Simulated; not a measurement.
**Run report: WSi$_{6}$, single-point calculation**

- system: WSi$_{6}$ (slab, 7 atoms in the cell)
- method: DFT, PBEsol, plane waves, PAW, spin-polarised

The structure derives from an entry of the Crystallography Open Database. Figures and captions count atoms from 1; the log counts them from 0 in places.

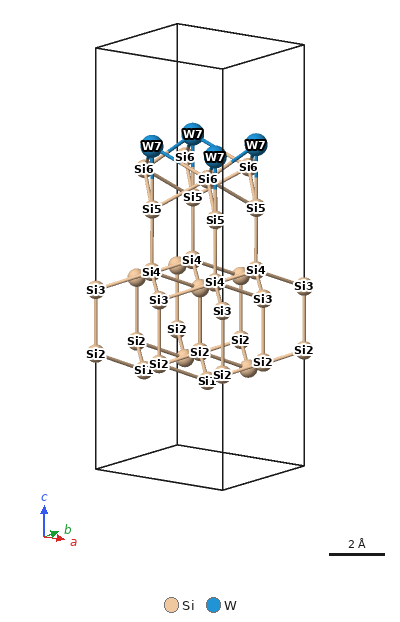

Fig. 1: The input geometry (ball-and-stick view of the 2 × 2 repeat of the cell, with the vacuum cut short, seen slightly off an axis; atoms are numbered from 1 in the order of the input). An atom can appear more than once, as a periodic image. Near neighbours in the periodic cell (some may lie outside the picture): Si has 3 Si at 2.35 Å; Si has 4 Si at 2.31 to 2.35 Å; Si has 4 Si at 2.31 to 2.54 Å and 1 W at 2.33 Å; Si has 3 Si at 2.53 to 2.54 Å and 3 W at 2.48 Å; W has 4 Si at 2.33 to 2.48 Å.

## The input
```yaml
crystal:
  lattice:
    - [3.8417168286, 0.0, 0.0]
    - [-1.9208584143, 3.3270243677, 0.0]
    - [0.0, 0.0, 26.0576844747]
  atoms:
    - { symbol: Si, position: [0.3333333333, 0.6666666666, 0.3261993601] }
    - { symbol: Si, position: [0.0, 0.0, 0.3562936366] }
    - { symbol: Si, position: [0.0, 0.0, 0.4465764664] }
    - { symbol: Si, position: [0.6667271981, 0.333363599, 0.4759676981] }
    - { symbol: Si, position: [0.6728667966, 0.3364333983, 0.5646327058] }
    - { symbol: Si, position: [0.3372391228, 0.6686195614, 0.61149758] }
    - { symbol: W, position: [-0.3299097323, 0.3350451339, 0.6538973294], spin: 4.0 }
basis:
  ecutwfc: 420
kpoints:
  mp_grid: { grid: [3, 3, 1] }
hamiltonian:
  xc: pbesol
scf:
  occupations: { method: gaussian, width: 0.05 }
output:
  forces: true
  eigenvalues: true
magnetization:
  spin_polarized: true
efield:
  axis: 3
  dipole_correction: true
  ramp_width: 0.04
```

Launched with:
```bash
dft run input.yaml --threads 2 --pin off --max-ram 5120MiB --backend cpu --events-out ev --progress --plain --runs-dir out
```

## The program's output
```
Engine: dft, x86_64-unknown-linux-gnu
Pseudopotentials: kind: paw
Pseudopotential: Si, paw, valence charge 4, recommended cutoff 420 eV (normal), Si.paw
Pseudopotential: W, paw, valence charge 14, recommended cutoff 420 eV (normal), W.paw
Functional definition: PBEsol
  exchange = pbesol_x
  correlation = pbesol_c
Crystal: 7 atoms, lattice volume = 333.056 Å³
Basis set: ecut = 420 eV, 6519 PW (Γ), exchange–correlation on 54×54×360 points (8 copies of the dense FFT grid, shifted against one another)
Bands: 28, of which v1, the nominal top of the filled ones, is band 19 counted from 1 (18 counted from 0)
Symmetry: 2 space group operations
k-points: 4 of 9 (time reversal used)
Non-local potential: Si, projectors of the file, l = 0: 2, l = 1: 2, l = 2: 2
Non-local potential: W, projectors of the file, l = 0: 3, l = 1: 2, l = 2: 2, l = 3: 1
PAW form: soft (Blöchl's): semilocal exchange-correlation on the pseudo side does not see the compensation charge
PAW frozen core: Si, regenerated for the run's functional, and the local potential with it (the file was generated under x = pbe(κ = 0.804, μ = 0.2195149727645171), c = pbe(β = 0.06672455060314922))
PAW frozen core: W, regenerated for the run's functional, and the local potential with it (the file was generated under x = pbe(κ = 0.804, μ = 0.2195149727645171), c = pbe(β = 0.06672455060314922))
PAW one-centre angular grid: Si, 110 points (default); XC on 64 Gauss nodes
PAW one-centre angular grid: W, 590 points (default); XC on 64 Gauss nodes
Initial density: superposition of atomic densities (neutral atoms: chi_scale 0, normalization atom)
Starting moments: Σ|m| = 4 μB on 1 of 7 sites
Initial wavefunctions: pseudopotential atomic-orbital guess
Functional: x = pbesol(κ = 0.804, μ = 0.12345679012345678), c = pbesol(β = 0.046)
SCF iter   1: F=—  HF=-13981.834540 eV  |F-HF|=—  |Δ(HF+E_count)|=         —  Δρ=2.75e-2 (↑2.75e-2 ↓2.53e-2)  dr2=8.91e0  dr2_m=1.29e0  M=1.333 μB ∫|m|=1.531 μB  β_m=0.45  ethr=3.10e-3  p=-0.000 e·Å  D=-7.63e-7 V/Å  ΔV_dip=0.00 eV  dr2_dipole=1.16e0  V_vac-E_F(+/−)=6.29/6.29 eV  ⟨swp⟩=12.0  Hψ=1506  notcnv=0
Mixer restart at iter 1: flushing history
efield: sawtooth ramp at fractional position 0.9700 (placed from the atoms, in the widest stretch of the axis that holds none; the zero of the levels goes with the place), width 0.0400; the density the first Hamiltonian is built on has a dipole p = -0.000 e·Å; the dipole correction subtracts the counter field D = -7.63e-7 V/Å, which shifts the + side's vacuum level by +0.00 eV against the − side's; the planar-averaged density in the ramp window peaks in size at 1.0e-6 e/Å³
preconditioner: auto → Resta (q_TF=auto, 1.900 Å⁻¹)  ε∞=3.4  [insulator: Δε(μ)=0.068 eV  Ē_g=7.145 eV  σ=0.050 eV  W_gap=0.63  n_scr=20 (ndim 8)  ℏωp=11.1 eV  f_vac=0.501  D(μ)=8.65/eV (n_scr^D=70)  ε∞_Penn≈3.4  vacuum switching on, ρ_ref=3.7e-3 e/Å³]
spin=Collinear: Resta preconditioning applied to the charge; magnetization (m = ρ↑ − ρ↓) channel mixes plain (no charge-response kernel on spin).
SCF iter   2: F=—  HF=-13980.980360 eV  |F-HF|=—  |Δ(HF+E_count)|=   8.54e-1  Δρ=2.39e-2 (↑1.48e-2 ↓2.39e-2)  dr2=5.32e1  dr2_m=6.60e-1  M=1.104 μB ∫|m|=1.167 μB  β_m=0.27  ethr=3.10e-3  p=0.192 e·Å  D=1.05e-1 V/Å  ΔV_dip=-2.72 eV  dr2_dipole=2.94e1  V_vac-E_F(+/−)=3.99/6.71 eV  ⟨swp⟩=3.1  Hψ=498  notcnv=0  defer=16  recentre
preconditioner: auto → LDOS  [metal: Δε(μ)=0.092 eV  Ē_g=6.916 eV  σ=0.050 eV  W_gap=0.50  n_scr=20 (ndim 8)  ℏωp=11.1 eV  f_vac=0.501  D(μ)=12.31/eV (n_scr^D=110)]
spin=Collinear: LDOS preconditioning applied to the charge; magnetization (m = ρ↑ − ρ↓) channel mixes plain (no charge-response kernel on spin).
density mixer auto → msr1: a metal under ldos (density of states about μ 1.08 of a free-electron gas's, 20 screened modes)
SCF iter   3: F=—  HF=-13980.292544 eV  |F-HF|=—  |Δ(HF+E_count)|=   6.88e-1  Δρ=1.80e-2 (↑1.80e-2 ↓1.70e-2)  dr2=3.01e0  dr2_m=5.82e-1  M=1.333 μB ∫|m|=1.467 μB  β_m=0.52  ethr=3.10e-3  p=0.029 e·Å  D=1.59e-2 V/Å  ΔV_dip=-0.42 eV  dr2_dipole=5.25e-2  V_vac-E_F(+/−)=5.24/5.65 eV  ⟨swp⟩=3.0  Hψ=387  notcnv=0  defer=15
SCF iter   4: F=—  HF=-13979.340233 eV  |F-HF|=—  |Δ(HF+E_count)|=   9.52e-1  Δρ=4.55e-3 (↑4.55e-3 ↓3.97e-3)  dr2=5.18e-1  dr2_m=3.53e-2  M=1.371 μB ∫|m|=1.435 μB  β_m=0.59  ethr=3.10e-3  p=0.060 e·Å  D=3.28e-2 V/Å  ΔV_dip=-0.85 eV  dr2_dipole=8.52e-2  V_vac-E_F(+/−)=3.79/4.65 eV  ⟨swp⟩=3.4  Hψ=533  notcnv=0  defer=13
SCF iter   5: F=—  HF=-13979.360665 eV  |F-HF|=—  |Δ(HF+E_count)|=   2.04e-2  Δρ=5.13e-3 (↑5.13e-3 ↓2.55e-3)  dr2=3.08e-1  dr2_m=3.52e-2  M=1.338 μB ∫|m|=1.397 μB  β_m=0.80  ethr=1.36e-3  p=0.049 e·Å  D=2.66e-2 V/Å  ΔV_dip=-0.69 eV  dr2_dipole=1.12e-1  V_vac-E_F(+/−)=3.92/4.61 eV  ⟨swp⟩=2.0  Hψ=302  notcnv=0  defer=14
SCF iter   6: F=—  HF=-13979.416749 eV  |F-HF|=—  |Δ(HF+E_count)|=   5.61e-2  Δρ=3.92e-3 (↑3.92e-3 ↓2.05e-3)  dr2=2.31e-1  dr2_m=1.38e-2  M=1.333 μB ∫|m|=1.377 μB  β_m=0.61  ethr=8.11e-4  p=0.058 e·Å  D=3.17e-2 V/Å  ΔV_dip=-0.82 eV  dr2_dipole=1.05e-3  V_vac-E_F(+/−)=3.96/4.79 eV  ⟨swp⟩=3.4  Hψ=446  notcnv=0  defer=13
SCF iter   7: F=—  HF=-13979.382887 eV  |F-HF|=—  |Δ(HF+E_count)|=         —  Δρ=3.82e-3 (↑3.82e-3 ↓1.41e-3)  dr2=1.46e-1  dr2_m=1.86e-2  M=1.333 μB ∫|m|=1.378 μB  β_m=0.61  ethr=6.08e-4  p=0.068 e·Å  D=3.70e-2 V/Å  ΔV_dip=-0.96 eV  dr2_dipole=5.52e-2  V_vac-E_F(+/−)=3.94/4.90 eV  ⟨swp⟩=2.8  Hψ=365  notcnv=0  defer=13
SCF iter   8: F=—  HF=-13979.386054 eV  |F-HF|=—  |Δ(HF+E_count)|=   3.17e-3  Δρ=1.58e-3 (↑1.58e-3 ↓5.34e-4)  dr2=7.02e-2  dr2_m=2.61e-3  M=1.333 μB ∫|m|=1.376 μB  β_m=0.54  ethr=3.84e-4  p=0.068 e·Å  D=3.72e-2 V/Å  ΔV_dip=-0.97 eV  dr2_dipole=3.79e-2  V_vac-E_F(+/−)=3.95/4.92 eV  ⟨swp⟩=2.0  Hψ=278  notcnv=0  defer=13
SCF iter   9: F=—  HF=-13979.385844 eV  |F-HF|=—  |Δ(HF+E_count)|=   2.10e-4  Δρ=3.82e-4 (↑3.54e-4 ↓3.82e-4)  dr2=2.88e-2  dr2_m=1.61e-4  M=1.333 μB ∫|m|=1.376 μB  β_m=0.61  ethr=1.85e-4  p=0.063 e·Å  D=3.44e-2 V/Å  ΔV_dip=-0.90 eV  dr2_dipole=1.66e-2  V_vac-E_F(+/−)=3.96/4.85 eV  ⟨swp⟩=1.5  Hψ=268  notcnv=0  defer=13
SCF iter  10: F=—  HF=-13979.385492 eV  |F-HF|=—  |Δ(HF+E_count)|=   3.53e-4  Δρ=1.77e-4 (↑1.77e-4 ↓1.55e-4)  dr2=1.08e-2  dr2_m=1.75e-5  M=1.333 μB ∫|m|=1.377 μB  β_m=0.80  ethr=7.57e-5  p=0.060 e·Å  D=3.27e-2 V/Å  ΔV_dip=-0.85 eV  dr2_dipole=6.15e-3  V_vac-E_F(+/−)=3.95/4.80 eV  ⟨swp⟩=1.0  Hψ=232  notcnv=0  defer=13
SCF iter  11: F=—  HF=-13979.385129 eV  |F-HF|=—  |Δ(HF+E_count)|=   3.63e-4  Δρ=1.85e-4 (↑1.85e-4 ↓5.62e-5)  dr2=1.66e-3  dr2_m=3.15e-5  M=1.333 μB ∫|m|=1.378 μB  β_m=0.74  ethr=2.83e-5  p=0.057 e·Å  D=3.11e-2 V/Å  ΔV_dip=-0.81 eV  dr2_dipole=8.12e-4  V_vac-E_F(+/−)=3.95/4.76 eV  ⟨swp⟩=1.4  Hψ=250  notcnv=0  defer=13
SCF iter  12: F=—  HF=-13979.385101 eV  |F-HF|=—  |Δ(HF+E_count)|=   2.81e-5  Δρ=5.51e-5 (↑5.51e-5 ↓2.86e-5)  dr2=1.77e-4  dr2_m=3.29e-6  M=1.333 μB ∫|m|=1.378 μB  β_m=0.75  ethr=4.37e-6  p=0.057 e·Å  D=3.09e-2 V/Å  ΔV_dip=-0.80 eV  dr2_dipole=8.55e-5  V_vac-E_F(+/−)=3.95/4.76 eV  ⟨swp⟩=1.8  Hψ=301  notcnv=0  defer=13
SCF iter  13: F=—  HF=-13979.385106 eV  |F-HF|=—  |Δ(HF+E_count)|=   4.82e-6  Δρ=1.21e-5 (↑1.21e-5 ↓1.06e-5)  dr2=7.41e-6  dr2_m=2.26e-7  M=1.333 μB ∫|m|=1.378 μB  β_m=0.83  ethr=4.65e-7  p=0.057 e·Å  D=3.08e-2 V/Å  ΔV_dip=-0.80 eV  dr2_dipole=3.40e-6  V_vac-E_F(+/−)=3.95/4.75 eV  ⟨swp⟩=1.8  Hψ=275  notcnv=0  defer=13
SCF iter  14: F=—  HF=-13979.385108 eV  |F-HF|=—  |Δ(HF+E_count)|=   2.43e-6  Δρ=5.40e-6 (↑5.40e-6 ↓5.38e-6)  dr2=4.82e-7  dr2_m=3.69e-8  M=1.333 μB ∫|m|=1.378 μB  β_m=0.77  ethr=1.95e-8  p=0.057 e·Å  D=3.07e-2 V/Å  ΔV_dip=-0.80 eV  dr2_dipole=5.11e-9  V_vac-E_F(+/−)=3.95/4.75 eV  ⟨swp⟩=2.1  Hψ=348  notcnv=0  defer=13
SCF iter  15: F=—  HF=-13979.385108 eV  |F-HF|=—  |Δ(HF+E_count)|=   1.84e-7  Δρ=2.69e-6 (↑2.69e-6 ↓2.66e-6)  dr2=2.53e-7  dr2_m=8.07e-9  M=1.333 μB ∫|m|=1.378 μB  β_m=0.68  ethr=1.27e-9  p=0.057 e·Å  D=3.07e-2 V/Å  ΔV_dip=-0.80 eV  dr2_dipole=4.75e-8  V_vac-E_F(+/−)=3.95/4.75 eV  ⟨swp⟩=2.4  Hψ=397  notcnv=0  defer=13
SCF iter  16: F=—  HF=-13979.385109 eV  |F-HF|=—  |Δ(HF+E_count)|=   3.29e-8  Δρ=1.02e-6 (↑1.02e-6 ↓7.75e-7)  dr2=9.73e-9  dr2_m=1.04e-9  M=1.333 μB ∫|m|=1.378 μB  β_m=0.73  ethr=6.65e-10  p=0.057 e·Å  D=3.08e-2 V/Å  ΔV_dip=-0.80 eV  dr2_dipole=3.74e-10  V_vac-E_F(+/−)=3.95/4.75 eV  ⟨swp⟩=2.0  Hψ=291  notcnv=0  defer=13
SCF iter  17: F=-13979.385109 eV  HF=-13979.385109 eV  |F-HF|=1.82e-9  |Δ(HF+E_count)|=   2.38e-8  Δρ=3.84e-7 (↑3.84e-7 ↓3.28e-7)  dr2=5.05e-9  dr2_m=1.27e-10  M=1.333 μB ∫|m|=1.378 μB  ethr=2.56e-11  p=0.057 e·Å  D=3.08e-2 V/Å  ΔV_dip=-0.80 eV  dr2_dipole=5.45e-10  V_vac-E_F(+/−)=3.95/4.75 eV  ⟨swp⟩=11.5  Hψ=1131  notcnv=0
SCF 1 converged in 17 iterations: F = -13979.385109 eV  dr2 = 5.05e-9
  greatest PAW one-centre occupation: 1.000 electrons in one spin orbital (limit 2), on the W atom at site 6 (counted from 0), in its partial waves of l = 0
```

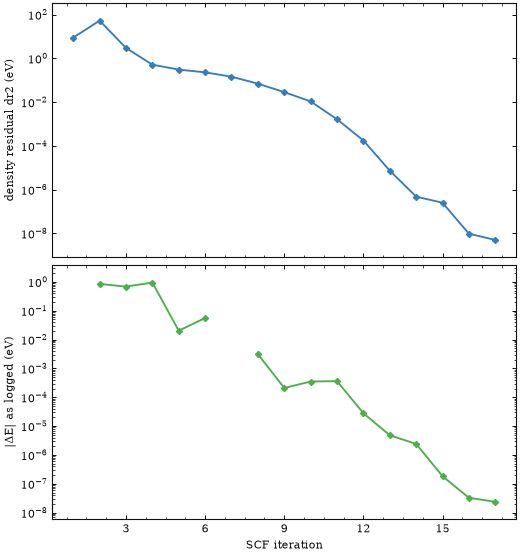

Fig. 2: Convergence of the self-consistent field: density residual dr2 and size of the energy change against the SCF iteration. The residual comes down, with one marked jump up, by a factor of about 6, at step 2.

```
SCF converged after 17 iterations
Magnetization: 1.3333 μB (19.6667 up, 18.3333 down)
Absolute magnetization: 1.3798 μB (∫|ρ↑−ρ↓|, with the PAW one-centre terms)
Spin contamination: 0.0083 ħ² per cell (⟨S²⟩ above its minimum at these occupations)
Per-site moments (μB) at R_I (Å): [(0.1992294205016011, 0.970431614933977), (0.02665882585048936, 0.970431614933977), (0.047417385572655166, 0.9678996160686892), (0.014679002361671741, 0.9530792245983329), (0.007500588948318083, 0.9530792245983329), (0.03572353364970544, 1.0218608523909711), (0.28047499572854007, 0.9594946925367736)]
Free energy (F): -13979.385109 eV
Harris-Foulkes:  -13979.385109 eV  (|F-HF|=1.82e-9)
Internal energy: -13979.375738 eV  (E = F + TS)
E sigma→0 (E₀):  -13979.380423 eV
Entropy (-TS):   -0.009371 eV (-1.339 meV/atom)
Fermi energy:    0.799476 eV
Dipole field:    D = 0.030728 V/Å  (p = 0.056558 e·Å, saw-weighted, corrected)
Work function:   Φ+ = 3.9530 eV   Φ− = 4.7537 eV
Levels:          The Fermi level and band energies are counted from a zero that moves with the ramp; work functions are not
--- Per-component energies (eV) ---
  E_band       = -482.100265
  E_kinetic    = 688.578085
  E_local      = -16631.535575  (includes V_loc(G=0)·N_el)
  E_nonlocal   = 161.939718
  E_hartree    = 7977.902191
  E_xc         = -588.240940
  E_vxc        = -512.994109  (∫ρ·V_xc dr)
  E_paw        = -11430.118323  (= ΣΔE_a)
  E_vpaw       = -142.565554  (= ΣTr[D̂ρ^β])
  E_aug_tail   = -0.000022  (compensation charges beyond the density's cutoff)
  E_efield     = 0.000869  (sawtooth field / dipole correction)
  E_vefield    = -1.325343  (∫n·V_field dr)
  E_ewald      = 5841.687105
  E_core_change = 0.411156  (= ΣΔE_core)
  E_smearing   = -0.009371  (= −TS)
  E_closure    = 0.000000  (closes the sum)
  Σ components = -13979.385109   (vs F -13979.385109, Δ=0.00e0)
--- Forces (eV/Å), atoms counted from 1 ---
  atom   1  Si     0.00091011     0.00052545     0.63279521
  atom   2  Si     0.00096932     0.00055964    -0.51574649
  atom   3  Si     0.00323732     0.00186907     0.15211791
  atom   4  Si     0.00072485     0.00041849     0.04221180
  atom   5  Si    -0.01013241    -0.00584995    -0.10513780
  atom   6  Si    -0.00508743    -0.00293723     0.48742669
  atom   7  W      0.00937809     0.00541445    -0.69369433
  max |Σ_I F_I| component: 2.70e-5 eV/Å
--- Band table (eV; the first three rows and the last of 8) ---
  k-point 0 ↑: bands = ["-73.0537", "-37.4446", "-37.3263", "-37.3256", "-11.1855", "-10.3963", "-9.5347", "-6.3030", "-4.4641", "-2.5378", "-2.0184", "-2.0045", "-0.5017", "-0.4931", "-0.3963", "-0.1947", "-0.1882", "0.4065", "0.4076", "0.4963", "2.2294", "2.5660", "2.7436", "2.7654", "3.3488", "3.9508", "3.9608", "4.1570"]
  k-point 1 ↑: bands = ["-73.0531", "-37.4410", "-37.3548", "-37.3330", "-9.9723", "-9.1994", "-8.3185", "-6.2828", "-5.3271", "-4.3298", "-3.8775", "-2.8348", "-2.4863", "-1.9796", "-1.6343", "-0.9896", "-0.7069", "-0.0294", "0.5501", "0.8016", "1.1214", "1.9640", "2.3499", "2.7078", "3.0819", "3.5351", "4.0115", "4.8900"]
  k-point 2 ↑: bands = ["-73.0531", "-37.4410", "-37.3543", "-37.3336", "-9.9725", "-9.1966", "-8.3175", "-6.2833", "-5.3379", "-4.3333", "-3.8764", "-2.8354", "-2.4802", "-1.9760", "-1.6347", "-0.9877", "-0.7074", "-0.0226", "0.5507", "0.7953", "1.1116", "1.9645", "2.3540", "2.7080", "3.0760", "3.5472", "4.0150", "4.8932"]
  k-point 3 ↓: bands = ["-72.8786", "-37.2662", "-37.0900", "-37.0857", "-8.3842", "-7.9404", "-7.2544", "-6.5632", "-6.2944", "-5.9998", "-4.1271", "-3.7349", "-3.4089", "-2.5262", "-1.8572", "-1.8246", "0.0309", "0.3694", "0.4713", "1.1220", "1.1961", "2.1141", "2.9946", "3.5272", "3.9248", "4.4285", "4.6256", "5.8993"]
```

## Results in brief

- outcome: converged
- electrons treated: 38
- free energy: −13979.3851 eV
- Fermi energy: 0.799 eV
- gap on the k-point mesh: none (metallic)
- net moment of the cell: 1.33 μB
- integrated absolute moment: 1.38 μB
- largest force (length of the vector): 0.694 eV/Å
- hardware: 2 threads of Intel Xeon @ 2.50GHz (Skylake/Cascade Lake), 189 GiB of memory available, shared host
- wall time: 19 s (CPU time 35 s)
- peak memory: 0.56 GiB

## Remarks

Settings chosen away from the usual ones: kpoints.mp_grid.grid set to [3, 3, 1] (from [9, 9, 1]). These settings are looser than, or depart from, a standard set-up, so the numbers are not reference values for this system. The program warns: the state was not tested for a lower one. Spin–orbit coupling is left out, which matters for W.
